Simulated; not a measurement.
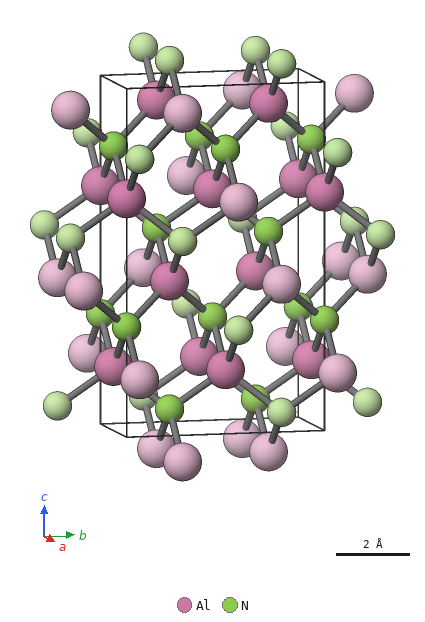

Fig. 1: The structure as given in the input (ball-and-stick view of the cell 4 times as large as that of the calculation, set on its symmetry axes, seen slightly off an axis; neighbours outside the cell are drawn fainter).

## Single-point calculation, with input and output: AlN

System: AlN (Fdd2, 4 atoms in the cell).
Method: DFT, PBE, plane waves, PAW, no spin polarisation.

The structure was made by a generator, so it may or may not be a known phase. Some settings of this run were made unusual or wrong on purpose.

## Input file
```yaml
crystal:
  lattice:
    - [0.0, 2.8173469758, 4.8445546422]
    - [1.4338816269, 0.0, 4.8445546422]
    - [1.4338816269, 2.8173469758, 0.0]
  atoms:
    - { symbol: Al, position: [0.5662533145, 0.5662533145, 0.9337466855] }
    - { symbol: Al, position: [0.3162533145, 0.3162533145, 0.6837466855] }
    - { symbol: "N", position: [0.6837466855, 0.6837466855, 0.3162533145] }
    - { symbol: "N", position: [0.9337466855, 0.9337466855, 0.5662533145] }
basis:
  ecutwfc: 420
kpoints:
  mp_grid: { grid: [10, 10, 10] }
hamiltonian:
  xc: pbe
scf:
  occupations: { method: gaussian, width: 0.02 }
  mixing: { algorithm: anderson, beta: 0.001, ndim: 1 }
  max_iter: 75
output:
  forces: true
  eigenvalues: true
  stress: true
```

Run on 1 thread of AMD EPYC 7571, 64 GiB of memory available, shared host.

Launch command:
```bash
dft run input.yaml --threads 1 --pin off --max-ram 2560MiB --backend cpu --events-out ev --progress --plain --runs-dir out
```

## What the program printed
```
Engine: dft, x86_64-unknown-linux-gnu
Pseudopotentials: kind: paw
Pseudopotential: Al, paw, valence charge 3, recommended cutoff 420 eV (normal), Al.paw
Pseudopotential: N, paw, valence charge 5, recommended cutoff 420 eV (normal), N.paw
Functional definition: PBE
  parameter kappa = 0.804
  parameter beta = 0.06672455060314922
  exchange = pbe_x(kappa = kappa, mu = beta*pi^2/3)
  correlation = pbe_c(beta = beta)
Crystal: 4 atoms, lattice volume = 39.142 Å³
Basis set: ecut = 420 eV, 785 PW (Γ), exchange–correlation on 80×72×48 points (8 copies of the dense FFT grid, shifted against one another)
Bands: 12, of which v1, the nominal top of the filled ones, is band 8 counted from 1 (7 counted from 0)
Symmetry: 4 space group operations
Space group: Fdd2 (ITA 43), of the structure as read, at distance tolerance 3.4e-5 Å
k-points: 171 of 1000 (time reversal used)
Non-local potential: Al, projectors of the file, l = 0: 2, l = 1: 2, l = 2: 1
Non-local potential: N, projectors of the file, l = 0: 2, l = 1: 2, l = 2: 1
PAW form: soft (Blöchl's): semilocal exchange-correlation on the pseudo side does not see the compensation charge
PAW one-centre angular grid: Al, 110 points (default); XC on 64 Gauss nodes
PAW one-centre angular grid: N, 110 points (default); XC on 64 Gauss nodes
Initial density: superposition of atomic densities (neutral atoms: chi_scale 0, normalization atom), corrected by the library's trained network
Initial wavefunctions: pseudopotential atomic-orbital guess
Functional: x = pbe(κ = 0.804, μ = 0.2195149727645171), c = pbe(β = 0.06672455060314922)
SCF iter   1: F=—  HF=-1847.106516 eV  |F-HF|=—  |Δ(HF+E_count)|=         —  Δρ=2.41e-3  dr2=1.80e-3  ethr=1.77e-3  ⟨swp⟩=6.4  Hψ=14157  notcnv=0
preconditioner: auto → Resta (q_TF=auto, 2.350 Å⁻¹)  ε∞=4.5  [insulator: Δε(μ)=3.151 eV  Ē_g=12.700 eV  σ=0.020 eV  W_gap=1.00  n_scr=4 (ndim 1)  ℏωp=23.7 eV  f_vac=0.000  D(μ)=0.00/eV (n_scr^D=0)  ε∞_Penn≈4.5]
SCF iter   2: F=—  HF=-1847.106563 eV  |F-HF|=—  |Δ(HF+E_count)|=   4.76e-5  Δρ=2.40e-3  dr2=1.77e-3  ethr=1.13e-5  ⟨swp⟩=1.5  Hψ=3607  notcnv=0
SCF iter   3: F=—  HF=-1847.106565 eV  |F-HF|=—  |Δ(HF+E_count)|=   1.99e-6  Δρ=2.40e-3  dr2=1.76e-3  ethr=1.10e-5  ⟨swp⟩=1.0  Hψ=2052  notcnv=0
SCF iter   4: F=—  HF=-1847.106565 eV  |F-HF|=—  |Δ(HF+E_count)|=   1.06e-7  Δρ=2.39e-3  dr2=1.76e-3  ethr=1.10e-5  ⟨swp⟩=1.0  Hψ=2052  notcnv=0
SCF iter   5: F=—  HF=-1847.106565 eV  |F-HF|=—  |Δ(HF+E_count)|=   2.39e-7  Δρ=2.39e-3  dr2=1.75e-3  ethr=1.10e-5  ⟨swp⟩=1.0  Hψ=2052  notcnv=0
SCF iter   6: F=—  HF=-1847.106566 eV  |F-HF|=—  |Δ(HF+E_count)|=   5.06e-7  Δρ=2.39e-3  dr2=1.75e-3  ethr=1.10e-5  ⟨swp⟩=1.0  Hψ=2052  notcnv=0
SCF iter   7: F=—  HF=-1847.106566 eV  |F-HF|=—  |Δ(HF+E_count)|=   1.57e-7  Δρ=2.38e-3  dr2=1.74e-3  ethr=1.09e-5  ⟨swp⟩=1.0  Hψ=2052  notcnv=0
SCF iter   8: F=—  HF=-1847.106566 eV  |F-HF|=—  |Δ(HF+E_count)|=   3.32e-7  Δρ=2.38e-3  dr2=1.74e-3  ethr=1.09e-5  ⟨swp⟩=1.0  Hψ=2052  notcnv=0
SCF iter   9: F=—  HF=-1847.106567 eV  |F-HF|=—  |Δ(HF+E_count)|=   5.08e-7  Δρ=2.38e-3  dr2=1.73e-3  ethr=1.09e-5  ⟨swp⟩=1.0  Hψ=2052  notcnv=0
SCF iter  10: F=—  HF=-1847.106567 eV  |F-HF|=—  |Δ(HF+E_count)|=   4.19e-7  Δρ=2.37e-3  dr2=1.73e-3  ethr=1.08e-5  ⟨swp⟩=1.0  Hψ=2052  notcnv=0
SCF iter  11: F=—  HF=-1847.106567 eV  |F-HF|=—  |Δ(HF+E_count)|=   1.56e-8  Δρ=2.37e-3  dr2=1.72e-3  ethr=1.08e-5  ⟨swp⟩=1.0  Hψ=2052  notcnv=0
SCF iter  12: F=—  HF=-1847.106568 eV  |F-HF|=—  |Δ(HF+E_count)|=   5.13e-7  Δρ=2.37e-3  dr2=1.72e-3  ethr=1.08e-5  ⟨swp⟩=1.0  Hψ=2052  notcnv=0
SCF iter  13: F=—  HF=-1847.106568 eV  |F-HF|=—  |Δ(HF+E_count)|=   5.24e-7  Δρ=2.37e-3  dr2=1.71e-3  ethr=1.07e-5  ⟨swp⟩=1.0  Hψ=2052  notcnv=0
SCF iter  14: F=—  HF=-1847.106569 eV  |F-HF|=—  |Δ(HF+E_count)|=   4.88e-7  Δρ=2.36e-3  dr2=1.71e-3  ethr=1.07e-5  ⟨swp⟩=1.0  Hψ=2052  notcnv=0
SCF iter  15: F=—  HF=-1847.106569 eV  |F-HF|=—  |Δ(HF+E_count)|=   4.48e-7  Δρ=2.36e-3  dr2=1.70e-3  ethr=1.07e-5  ⟨swp⟩=1.0  Hψ=2052  notcnv=0
SCF iter  16: F=—  HF=-1847.106570 eV  |F-HF|=—  |Δ(HF+E_count)|=   5.38e-7  Δρ=2.36e-3  dr2=1.69e-3  ethr=1.06e-5  ⟨swp⟩=1.0  Hψ=2052  notcnv=0
SCF iter  17: F=—  HF=-1847.106570 eV  |F-HF|=—  |Δ(HF+E_count)|=   3.53e-7  Δρ=2.35e-3  dr2=1.69e-3  ethr=1.06e-5  ⟨swp⟩=1.0  Hψ=2052  notcnv=0
SCF iter  18: F=—  HF=-1847.106571 eV  |F-HF|=—  |Δ(HF+E_count)|=   6.04e-7  Δρ=2.35e-3  dr2=1.68e-3  ethr=1.06e-5  ⟨swp⟩=1.0  Hψ=2052  notcnv=0
SCF iter  19: F=—  HF=-1847.106571 eV  |F-HF|=—  |Δ(HF+E_count)|=   3.80e-7  Δρ=2.35e-3  dr2=1.68e-3  ethr=1.05e-5  ⟨swp⟩=1.0  Hψ=2052  notcnv=0
SCF iter  20: F=—  HF=-1847.106572 eV  |F-HF|=—  |Δ(HF+E_count)|=   3.49e-7  Δρ=2.34e-3  dr2=1.67e-3  ethr=1.05e-5  ⟨swp⟩=1.0  Hψ=2052  notcnv=0
SCF iter  21: F=—  HF=-1847.106572 eV  |F-HF|=—  |Δ(HF+E_count)|=   5.32e-7  Δρ=2.34e-3  dr2=1.67e-3  ethr=1.05e-5  ⟨swp⟩=1.0  Hψ=2052  notcnv=0
SCF iter  22: F=—  HF=-1847.106573 eV  |F-HF|=—  |Δ(HF+E_count)|=   5.20e-7  Δρ=2.34e-3  dr2=1.66e-3  ethr=1.04e-5  ⟨swp⟩=1.0  Hψ=2052  notcnv=0
SCF iter  23: F=—  HF=-1847.106573 eV  |F-HF|=—  |Δ(HF+E_count)|=   5.90e-7  Δρ=2.33e-3  dr2=1.66e-3  ethr=1.04e-5  ⟨swp⟩=1.0  Hψ=2052  notcnv=0
SCF iter  24: F=—  HF=-1847.106574 eV  |F-HF|=—  |Δ(HF+E_count)|=   5.26e-7  Δρ=2.33e-3  dr2=1.65e-3  ethr=1.04e-5  ⟨swp⟩=1.0  Hψ=2052  notcnv=0
SCF iter  25: F=—  HF=-1847.106574 eV  |F-HF|=—  |Δ(HF+E_count)|=   6.24e-7  Δρ=2.33e-3  dr2=1.65e-3  ethr=1.03e-5  ⟨swp⟩=1.0  Hψ=2052  notcnv=0
SCF iter  26: F=—  HF=-1847.106575 eV  |F-HF|=—  |Δ(HF+E_count)|=   4.19e-7  Δρ=2.32e-3  dr2=1.64e-3  ethr=1.03e-5  ⟨swp⟩=1.0  Hψ=2052  notcnv=0
SCF iter  27: F=—  HF=-1847.106575 eV  |F-HF|=—  |Δ(HF+E_count)|=   6.59e-7  Δρ=2.32e-3  dr2=1.64e-3  ethr=1.03e-5  ⟨swp⟩=1.0  Hψ=2052  notcnv=0
SCF iter  28: F=—  HF=-1847.106576 eV  |F-HF|=—  |Δ(HF+E_count)|=   4.95e-7  Δρ=2.32e-3  dr2=1.63e-3  ethr=1.02e-5  ⟨swp⟩=1.0  Hψ=2052  notcnv=0
SCF iter  29: F=—  HF=-1847.106576 eV  |F-HF|=—  |Δ(HF+E_count)|=   3.50e-7  Δρ=2.32e-3  dr2=1.63e-3  ethr=1.02e-5  ⟨swp⟩=1.0  Hψ=2052  notcnv=0
SCF iter  30: F=—  HF=-1847.106576 eV  |F-HF|=—  |Δ(HF+E_count)|=   7.78e-8  Δρ=2.31e-3  dr2=1.63e-3  ethr=1.02e-5  ⟨swp⟩=1.0  Hψ=2052  notcnv=0
SCF iter  31: F=—  HF=-1847.106539 eV  |F-HF|=—  |Δ(HF+E_count)|=   3.70e-5  Δρ=2.31e-3  dr2=1.62e-3  ethr=6.25e-6  ⟨swp⟩=1.0  Hψ=4788  notcnv=0
Mixer restart at iter 31: flushing history
iteration 31: the SCF's residuals had fallen too slowly under its mixing. It goes on by minimising its free energy, and can end on another state than longer mixing would; under `scf.algorithm: density_mixing` no SCF does so, but by `scf.convergence.dm_fallback`
SCF iter  32: F=—  HF=-1847.107010 eV  |F-HF|=—  |Δ(HF+E_count)|=   4.71e-4  Δρ=1.39e-3  dr2=6.23e-4  ethr=6.25e-6  ⟨swp⟩=2.0  Hψ=19544  notcnv=0
SCF iter  33: F=—  HF=-1847.106823 eV  |F-HF|=—  |Δ(HF+E_count)|=   1.87e-4  Δρ=6.62e-5  dr2=9.11e-7  ethr=3.90e-6  ⟨swp⟩=2.3  Hψ=10358  notcnv=0
SCF iter  34: F=-1847.106823 eV  HF=-1847.106823 eV  |F-HF|=2.81e-9  |Δ(HF+E_count)|=   7.00e-8  Δρ=4.20e-6  dr2=5.12e-9  ethr=6.25e-10  ⟨swp⟩=3.0  Hψ=7233  notcnv=0
SCF iter  35: F=-1847.106823 eV  HF=-1847.106823 eV  |F-HF|=2.81e-9  |Δ(HF+E_count)|=  1.59e-12  Δρ=4.20e-6  dr2=5.12e-9  ethr=3.20e-11  ⟨swp⟩=1.8  Hψ=7240  notcnv=0
SCF 1 converged in 35 iterations: F = -1847.106823 eV  dr2 = 5.12e-9
  greatest PAW one-centre occupation: 0.789 electrons in one spin orbital (limit 2), on the N atom at site 3 (counted from 0), in its partial waves of l = 0
```

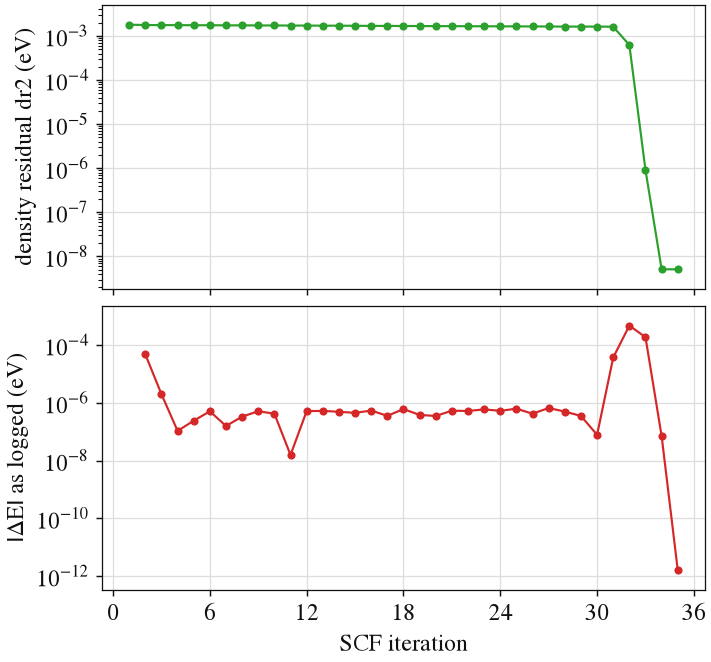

Fig. 2: Convergence of the self-consistent field: density residual dr2 and size of the energy change against the SCF iteration. The residual lingers near 1.5 × 10⁻³ from about step 1 to 32 before it falls again.

```
SCF converged after 35 iterations
Free energy (F): -1847.106823 eV
Harris-Foulkes:  -1847.106823 eV  (|F-HF|=2.81e-9)
Internal energy: -1847.106823 eV  (E = F + TS)
E sigma→0 (E₀):  -1847.106823 eV
Fermi energy:    10.517732 eV
--- Per-component energies (eV) ---
  E_band       = 46.740719
  E_kinetic    = 317.490731
  E_local      = -402.831603  (includes V_loc(G=0)·N_el)
  E_nonlocal   = 110.088257
  E_hartree    = 141.850641
  E_xc         = -203.580510
  E_vxc        = -215.934947  (∫ρ·V_xc dr)
  E_paw        = -1189.556855  (= ΣΔE_a)
  E_vpaw       = -45.772706  (= ΣTr[D̂ρ^β])
  E_aug_tail   = 0.000199  (compensation charges beyond the density's cutoff)
  E_ewald      = -620.567684
  E_smearing   = -0.000000  (= −TS)
  E_closure    = 0.000000  (closes the sum)
  Σ components = -1847.106823   (vs F -1847.106823, Δ=0.00e0)
--- Forces (eV/Å), atoms counted from 1 ---
  atom   1  Al     0.00000000     0.00000000     0.00096193
  atom   2  Al     0.00000000     0.00000000     0.00096193
  atom   3  N      0.00000000     0.00000000    -0.00098564
  atom   4  N     -0.00000000     0.00000000    -0.00098564
  max |Σ_I F_I| component: 4.74e-5 eV/Å
--- Stress (GPa, compression-positive) ---
        0.034070       0.000000       0.000000
        0.000000      -0.002570       0.000000
        0.000000       0.000000      -0.027407
  P = ⅓ Tr σ = 0.0014 GPa (0.014 kbar)
--- Band table (eV; the first three rows and the last of 171) ---
  k-point 0: bands = ["-7.3782", "-4.7818", "1.6431", "7.0268", "7.8301", "8.2588", "8.6113", "8.9361", "12.0993", "13.0103", "18.2346", "19.9144"]
  k-point 1: bands = ["-7.2120", "-4.7118", "1.8549", "6.6943", "7.4206", "7.8205", "8.2150", "8.6501", "12.8625", "13.6137", "17.5158", "18.4293"]
  k-point 2: bands = ["-6.7331", "-4.5143", "2.4405", "5.4567", "6.3084", "6.9809", "7.9760", "8.2881", "13.9426", "14.5379", "16.3078", "17.1120"]
  k-point 170: bands = ["-6.3485", "-6.3485", "4.7021", "4.7021", "7.4202", "7.4202", "8.7432", "8.7432", "13.7637", "13.7637", "17.5725", "17.5725"]
```

## Outcome

```csv
quantity,value
outcome,converged
space group (tolerance 0.01 Å),Fdd2 (43)
electrons treated,16
free energy,−1847.1068 eV
Fermi energy,10.518 eV
gap on the k-point mesh,3.16 eV
pressure,0.00 GPa
largest force (length of the vector),0.001 eV/Å
wall time,82 s
peak memory,0.5 GiB
```

## Notes

A setting was made wrong on purpose: mixing far too weak (`scf.mixing`). The run converged; whether the setting changed the result can't be told without a sound run beside it.
